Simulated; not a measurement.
## LaFeO3: single-point calculation (part 1 of 2)

The run: single-point calculation of LaFeO3 (R-3c, 20 atoms in the cell). Method and program: DFT PBEsol+U, scalar-relativistic, plane waves, PAW, Ueff = 5.3 eV on Fe d, spin-polarised.

The structure derives from an entry of the Crystallography Open Database. It belongs to a series of runs on one base structure; here: all 4 sites taken by La. Figures and captions count atoms from 1; the log counts them from 0 in places.

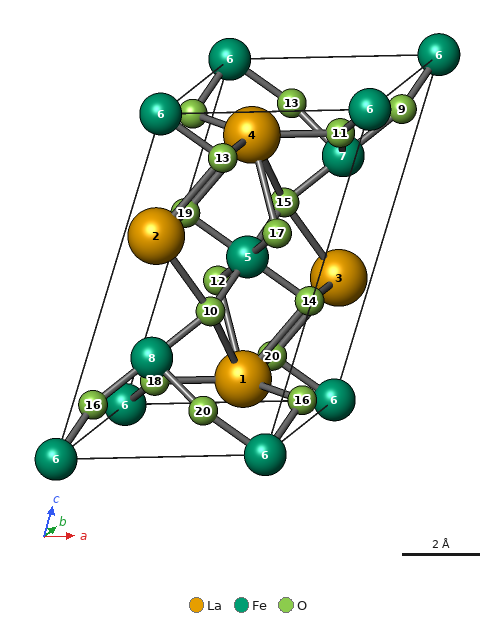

Figure 1. The input geometry (ball-and-stick view of the cell of the calculation, seen at an oblique angle; atoms are numbered from 1 in the order of the input). An atom can appear more than once, as a periodic image.

**Key numbers**

```tsv
quantity	value
outcome	converged
space group (tolerance 0.01 Å)	R-3c (167)
electrons treated	180
free energy	−49179.4146 eV
Fermi energy	13.109 eV
gap on the k-point mesh	1.07 eV
net moment of the cell	20.00 μB
integrated absolute moment	20.02 μB
pressure	−0.01 GPa
largest force (length of the vector)	under 0.001 eV/Å
hardware	8 threads of Intel Xeon @ 2.50GHz (Skylake/Cascade Lake), 64 GiB of memory available, shared host
wall time	73 s (CPU time 9.1 min)
peak memory	3.5 GiB
```

**Notes**

The electronic state found may not be the lowest one. Warnings of the run: the k-point mesh lowers the symmetry that the run can use.

**Input file**
```yaml
crystal:
  lattice:
    - [2.803329065, -4.8555083709, -1.8e-09]
    - [-2.803329065, -4.8555083709, -1.8e-09]
    - [0.0, -3.2370055773, -8.9247251296]
  atoms:
    - { symbol: La, position: [0.625, 0.625, 0.125] }
    - { symbol: La, position: [0.125, 0.125, 0.625] }
    - { symbol: La, position: [0.875, 0.875, 0.375] }
    - { symbol: La, position: [0.375, 0.375, 0.875] }
    - { symbol: Fe, position: [0.5, 0.5, 0.5], spin: 4.38 }
    - { symbol: Fe, position: [0.0, 0.0, 0.0], spin: 4.38 }
    - { symbol: Fe, position: [0.75, 0.75, 0.75], spin: 4.38 }
    - { symbol: Fe, position: [0.25, 0.25, 0.25], spin: 4.38 }
    - { symbol: O, position: [0.9526342448, 0.7973657552, 0.875], spin: 0.22 }
    - { symbol: O, position: [0.4526342448, 0.2973657552, 0.375], spin: 0.22 }
    - { symbol: O, position: [0.7973657552, 0.375, 0.875], spin: 0.22 }
    - { symbol: O, position: [0.2973657552, 0.875, 0.375], spin: 0.22 }
    - { symbol: O, position: [0.375, 0.9526342448, 0.875], spin: 0.22 }
    - { symbol: O, position: [0.875, 0.4526342448, 0.375], spin: 0.22 }
    - { symbol: O, position: [0.5473657552, 0.7026342448, 0.625], spin: 0.22 }
    - { symbol: O, position: [0.0473657552, 0.2026342448, 0.125], spin: 0.22 }
    - { symbol: O, position: [0.7026342448, 0.125, 0.625], spin: 0.22 }
    - { symbol: O, position: [0.2026342448, 0.625, 0.125], spin: 0.22 }
    - { symbol: O, position: [0.125, 0.5473657552, 0.625], spin: 0.22 }
    - { symbol: O, position: [0.625, 0.0473657552, 0.125], spin: 0.22 }
basis:
  ecutwfc: 420
kpoints:
  mp_grid: { grid: [6, 6, 4] }
hamiltonian:
  xc: pbesol
  hubbard: { sites: [{ species: Fe, l: d, u_eff: 5.3 }] }
scf:
  occupations: { method: gaussian, width: 0.02 }
  lower_state_search: "off"
output:
  forces: true
  stress: true
  eigenvalues: true
  populations: true
magnetization:
  spin_polarized: true
```

Launch command:
```bash
dft run input.yaml --threads 8 --pin off --max-ram 14336MiB --backend cpu --events-out ev --progress --plain --runs-dir out
```

**What the program printed**
```
Warning: crystal.symmetry: narrowed to the stabiliser of the k-point mesh — unitary ops 24 → 8; excluded 16 operations that carry a point of the 6×6×4 mesh (shift [0, 0, 0]) off the mesh (the run samples exactly the mesh kpoints.mp_grid names, as under crystal.symmetry.detect: false, and its converged state has the mesh's symmetry, not the crystal's; ε∞, the Born charges and the force constants of a linear response (`dielectric:` by the response, `phonons.method: dfpt`) are averaged over those of the crystal's operations that the state keeps within a tolerance, where `mesh_tensors`, `unaveraged_element` or `gamma_mean_max_change_ev_ang2` stands beside them; a row that `dielectric.field_direction` solves alone is averaged likewise, with nothing beside; a Γ-centred mesh of equal divisions is mapped onto itself by every operation and keeps the whole group, as does a half-shifted one under kpoints.further_shifts: images)
La: projections on atomic orbitals take those of the free atom [Kr 4d10] 4f0 5s2 5p6 5d1 6s2, of charge +0.00 (hamiltonian.pseudopotentials.projection_atoms); the dataset's partial waves leave at most 1.9e-5 of an orbital's norm unspanned inside its sphere
Fe: projections on atomic orbitals take those of the free atom [Ne] 3s2 3p6 3d6 4s2, of charge +0.00 (hamiltonian.pseudopotentials.projection_atoms); the dataset's partial waves leave at most 1.1e-6 of an orbital's norm unspanned inside its sphere
O: projections on atomic orbitals take those of the free atom [He] 2s2 2p4, of charge +0.00 (hamiltonian.pseudopotentials.projection_atoms); the dataset's partial waves leave at most 1.9e-8 of an orbital's norm unspanned inside its sphere
Engine: dft, x86_64-unknown-linux-gnu
Pseudopotentials: kind: paw
Pseudopotential: La, paw, valence charge 11, recommended cutoff 420 eV (normal), La.paw
Pseudopotential: Fe, paw, valence charge 16, recommended cutoff 420 eV (normal), Fe.paw
Pseudopotential: O, paw, valence charge 6, recommended cutoff 420 eV (normal), O.paw
Functional definition: PBEsol
  exchange = pbesol_x
  correlation = pbesol_c
Crystal: 20 atoms, lattice volume = 242.959 Å³
Basis set: ecut = 420 eV, 4787 PW (Γ), exchange–correlation on 80×80×128 points (8 copies of the dense FFT grid, shifted against one another)
Bands: 121, of which v1, the nominal top of the filled ones, is band 90 counted from 1 (89 counted from 0)
Symmetry: 8 space group operations
k-points: 47 of 144
Non-local potential: La, projectors of the file, l = 0: 3, l = 1: 2, l = 2: 2, l = 3: 3
Non-local potential: Fe, projectors of the file, l = 0: 3, l = 1: 2, l = 2: 3, l = 3: 1
Non-local potential: O, projectors of the file, l = 0: 2, l = 1: 2, l = 2: 1
PAW form: soft (Blöchl's): semilocal exchange-correlation on the pseudo side does not see the compensation charge
PAW frozen core: La, regenerated for the run's functional, and the local potential with it (the file was generated under x = pbe(κ = 0.804, μ = 0.2195149727645171), c = pbe(β = 0.06672455060314922))
PAW frozen core: Fe, regenerated for the run's functional, and the local potential with it (the file was generated under x = pbe(κ = 0.804, μ = 0.2195149727645171), c = pbe(β = 0.06672455060314922))
PAW frozen core: O, regenerated for the run's functional, and the local potential with it (the file was generated under x = pbe(κ = 0.804, μ = 0.2195149727645171), c = pbe(β = 0.06672455060314922))
PAW one-centre angular grid: La, 590 points (default); XC on 64 Gauss nodes
PAW one-centre angular grid: Fe, 590 points (default); XC on 64 Gauss nodes
PAW one-centre angular grid: O, 110 points (default); XC on 64 Gauss nodes
Initial density: superposition of atomic densities (chi_scale 0.1, normalization cell, long waves kept (reshape's long-wave potential 0.00 eV rms))
Starting moments: Σ|m| = 20.16 μB on 16 of 20 sites
Initial wavefunctions: pseudopotential atomic-orbital guess
Functional: x = pbesol(κ = 0.804, μ = 0.12345679012345678), c = pbesol(β = 0.046)
SCF iter   1: F=—  HF=-49179.266256 eV  |F-HF|=—  |Δ(HF+E_count)|=         —  Δρ=4.03e-2 (↑3.47e-2 ↓4.03e-2)  dr2=1.06e1  dr2_m=1.10e0  M=20.000 μB ∫|m|=20.001 μB  β_m=0.30  ethr=3.10e-3  ⟨swp⟩=4.6  Hψ=35613  notcnv=0
preconditioner: auto → Resta (q_TF=auto, 2.595 Å⁻¹)  ε∞=8.6  [insulator: Δε(μ)=0.487 eV  Ē_g=10.203 eV  σ=0.020 eV  W_gap=1.00  n_scr=60 (ndim 8)  ℏωp=28.2 eV  f_vac=0.000  D(μ)=0.00/eV (n_scr^D=0)  ε∞_Penn≈8.6]
spin=Collinear: Resta preconditioning applied to the charge; magnetization (m = ρ↑ − ρ↓) channel mixes plain (no charge-response kernel on spin).
SCF iter   2: F=—  HF=-49179.057917 eV  |F-HF|=—  |Δ(HF+E_count)|=   2.08e-1  Δρ=2.87e-2 (↑1.99e-2 ↓2.87e-2)  dr2=3.95e0  dr2_m=6.57e-1  M=20.000 μB ∫|m|=20.003 μB  β_m=0.30  ethr=3.10e-3  ⟨swp⟩=3.2  Hψ=19064  notcnv=0  defer=910
SCF iter   3: F=—  HF=-49179.116911 eV  |F-HF|=—  |Δ(HF+E_count)|=   5.90e-2  Δρ=1.68e-2 (↑1.28e-2 ↓1.68e-2)  dr2=1.07e0  dr2_m=3.03e-1  M=20.000 μB ∫|m|=20.005 μB  β_m=0.30  ethr=2.20e-3  ⟨swp⟩=3.8  Hψ=22936  notcnv=0  defer=860
SCF iter   4: F=—  HF=-49179.156715 eV  |F-HF|=—  |Δ(HF+E_count)|=   3.98e-2  Δρ=9.13e-3 (↑9.13e-3 ↓6.32e-3)  dr2=5.84e-2  dr2_m=1.12e-1  M=20.000 μB ∫|m|=20.005 μB  β_m=1.00  ethr=5.93e-4  ⟨swp⟩=4.2  Hψ=27860  notcnv=0  defer=1077
SCF iter   5: F=—  HF=-49179.242191 eV  |F-HF|=—  |Δ(HF+E_count)|=   8.55e-2  Δρ=1.63e-3 (↑1.31e-3 ↓1.63e-3)  dr2=1.24e-2  dr2_m=1.43e-3  M=20.000 μB ∫|m|=20.015 μB  β_m=1.00  ethr=3.24e-5  ⟨swp⟩=5.0  Hψ=23241  notcnv=0  defer=1076
SCF iter   6: F=—  HF=-49179.319802 eV  |F-HF|=—  |Δ(HF+E_count)|=   7.76e-2  Δρ=1.15e-3 (↑6.70e-4 ↓1.15e-3)  dr2=3.76e-3  dr2_m=6.56e-4  M=20.000 μB ∫|m|=20.018 μB  β_m=0.30  ethr=6.90e-6  ⟨swp⟩=3.3  Hψ=21257  notcnv=0  defer=1076
Mixer restart at iter 6: flushing history
spin-set hold released at iteration 6 (site moments contracting): the magnetisation degrees of freedom join the quasi-Newton model from the next iteration; the mixer history was flushed
SCF iter   7: F=—  HF=-49179.365376 eV  |F-HF|=—  |Δ(HF+E_count)|=   4.56e-2  Δρ=1.07e-3 (↑5.48e-4 ↓1.07e-3)  dr2=3.06e-3  dr2_m=5.96e-4  M=20.000 μB ∫|m|=20.019 μB  β_m=0.65  ethr=2.09e-6  ⟨swp⟩=2.0  Hψ=19422  notcnv=0  defer=1078
SCF iter   8: F=—  HF=-49179.414183 eV  |F-HF|=—  |Δ(HF+E_count)|=   4.88e-2  Δρ=4.11e-4 (↑4.11e-4 ↓3.80e-4)  dr2=5.80e-4  dr2_m=7.48e-5  M=20.000 μB ∫|m|=20.023 μB  β_m=0.63  ethr=1.70e-6  ⟨swp⟩=2.6  Hψ=21655  notcnv=0  defer=1076
SCF iter   9: F=—  HF=-49179.414259 eV  |F-HF|=—  |Δ(HF+E_count)|=   7.55e-5  Δρ=3.18e-4 (↑8.51e-5 ↓3.18e-4)  dr2=2.14e-4  dr2_m=5.50e-5  M=20.000 μB ∫|m|=20.023 μB  β_m=0.72  ethr=3.22e-7  ⟨swp⟩=2.2  Hψ=20201  notcnv=0  defer=1068
SCF iter  10: F=—  HF=-49179.414353 eV  |F-HF|=—  |Δ(HF+E_count)|=   9.48e-5  Δρ=1.34e-4 (↑1.34e-4 ↓1.24e-4)  dr2=8.53e-5  dr2_m=6.56e-6  M=20.000 μB ∫|m|=20.024 μB  β_m=0.66  ethr=1.19e-7  ⟨swp⟩=2.0  Hψ=16454  notcnv=0  defer=1064
SCF iter  11: F=—  HF=-49179.414560 eV  |F-HF|=—  |Δ(HF+E_count)|=   2.07e-4  Δρ=2.99e-5 (↑2.54e-5 ↓2.99e-5)  dr2=4.35e-6  dr2_m=3.67e-7  M=20.000 μB ∫|m|=20.024 μB  β_m=0.83  ethr=4.74e-8  ⟨swp⟩=2.0  Hψ=16560  notcnv=0  defer=1064
SCF iter  12: F=—  HF=-49179.414562 eV  |F-HF|=—  |Δ(HF+E_count)|=   1.23e-6  Δρ=7.56e-6 (↑5.25e-6 ↓7.56e-6)  dr2=2.06e-7  dr2_m=3.91e-8  M=20.000 μB ∫|m|=20.024 μB  β_m=0.91  ethr=2.42e-9  ⟨swp⟩=2.3  Hψ=17665  notcnv=0  defer=1053
iter 13 met the thresholds in force, and the SCF goes on: an eigenvalue changes by 0.73 meV, over its tolerance of 0.50 meV (output.eigenvalues, Limitations)
SCF iter  13: F=-49179.414562 eV  HF=-49179.414562 eV  |F-HF|=6.27e-8  |Δ(HF+E_count)|=   1.90e-7  Δρ=5.08e-6 (↑1.59e-6 ↓5.08e-6)  dr2=8.97e-8  dr2_m=8.51e-9  M=20.000 μB ∫|m|=20.024 μB  β_m=0.96  ethr=5.56e-11  ⟨swp⟩=13.5  Hψ=53674  notcnv=0
iter 14 met the thresholds in force, and the SCF goes on: an eigenvalue changes by 0.07 meV, over its tolerance of 0.06 meV (output.eigenvalues, Limitations)
SCF iter  14: F=-49179.414562 eV  HF=-49179.414562 eV  |F-HF|=1.08e-9  |Δ(HF+E_count)|=   1.17e-8  Δρ=9.44e-7 (↑3.44e-7 ↓9.44e-7)  dr2=2.54e-9  dr2_m=3.19e-10  M=20.000 μB ∫|m|=20.024 μB  β_m=1.00  ethr=4.99e-11  ⟨swp⟩=2.4  Hψ=31617  notcnv=0
Mixer restart at iter 14: flushing history
SCF iter  15: F=-49179.414562 eV  HF=-49179.414562 eV  |F-HF|=1.61e-8  |Δ(HF+E_count)|=   3.79e-9  Δρ=1.77e-6 (↑1.03e-6 ↓1.77e-6)  dr2=1.63e-8  dr2_m=4.03e-10  M=20.000 μB ∫|m|=20.024 μB  ethr=1.41e-12  ⟨swp⟩=1.0  Hψ=30538  notcnv=0
SCF 1 converged in 15 iterations: F = -49179.414562 eV  dr2 = 1.63e-8
  greatest PAW one-centre occupation: 1.002 electrons in one spin orbital (limit 2), on the Fe atom at site 5 (counted from 0), in its partial waves of l = 1
```

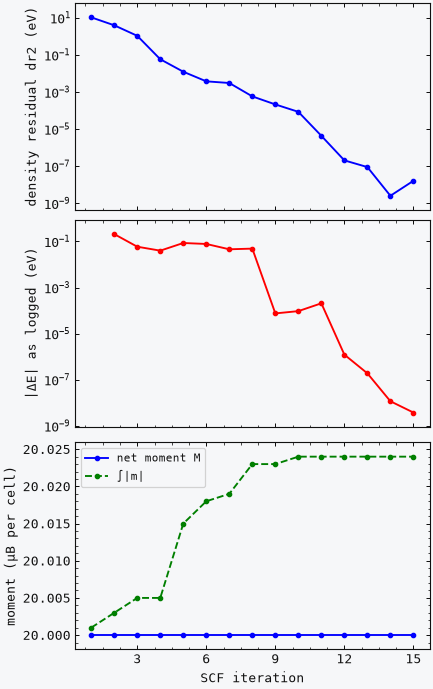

Figure 2. Convergence of the self-consistent field: density residual dr2, size of the energy change and magnetic moment against the SCF iteration. The residual comes down, with one marked jump up, by a factor of about 6, at step 15. The net moment stays at 20.0 μB per cell.

```
SCF converged after 15 iterations
an eigenvalue changed by more than its tolerance at an iteration that met the thresholds in force, so the SCF went on 2 times, its first undamped step at iteration 14: the last check found none over its tolerance
Magnetization: 20.0000 μB (100.0000 up, 80.0000 down)
Absolute magnetization: 20.0247 μB (∫|ρ↑−ρ↓|, with the PAW one-centre terms)
Spin contamination: 0.0197 ħ² per cell (⟨S²⟩ above its minimum at these occupations)
Per-site moments (μB) at R_I (Å): [(0.008253806611155956, 0.9768249130291244), (0.008253806611155916, 0.9768249130291244), (0.00825380661115584, 0.9768249130291244), (0.008253806611155858, 0.9768249130291244), (3.985268966513325, 0.830504247686428), (3.985268966513326, 0.8305042476864282), (3.9852689665133236, 0.830504247686428), (3.9852689665133236, 0.830504247686428), (0.19675344035032127, 0.830504247686428), (0.1967534403503214, 0.830504247686428), (0.19675366727745192, 0.8305042476864282), (0.19675366727745203, 0.8305042476864282), (0.19675366727745222, 0.8305042476864282), (0.1967536672774523, 0.8305042476864282), (0.19675344035032136, 0.830504247686428), (0.1967534403503216, 0.8305042476864282), (0.19675366727745208, 0.8305042476864282), (0.19675366727745197, 0.8305042476864282), (0.19675366727745203, 0.8305042476864282), (0.1967536672774521, 0.8305042476864282)]
Free energy (F): -49179.414562 eV
Harris-Foulkes:  -49179.414562 eV  (|F-HF|=1.61e-8)
Internal energy: -49179.414562 eV  (E = F + TS)
E sigma→0 (E₀):  -49179.414562 eV
Fermi energy:    13.109298 eV
--- Per-component energies (eV) ---
  E_band       = -1201.572729
  E_kinetic    = 4205.284844
  E_local      = -16069.860116  (includes V_loc(G=0)·N_el)
  E_nonlocal   = 1875.270165
  E_hartree    = 6503.557071
  E_xc         = -1889.286703
  E_vxc        = -2307.699649  (∫ρ·V_xc dr)
  E_hubbard    = 6.875606  (on-site DFT+U / exact-exchange correction)
  E_vhub       = -47.329701  (the Hubbard potential's part of the band-sum identity)
  E_paw        = -28480.598683  (= ΣΔE_a)
  E_vpaw       = -1864.372794  (= ΣTr[D̂ρ^β])
  E_aug_tail   = 0.031439  (compensation charges beyond the density's cutoff)
  E_ewald      = -15332.506485
  E_core_change = 1.818299  (= ΣΔE_core)
  E_smearing   = -0.000000  (= −TS)
  E_closure    = 0.000000  (closes the sum)
  Σ components = -49179.414562   (vs F -49179.414562, Δ=0.00e0)
```
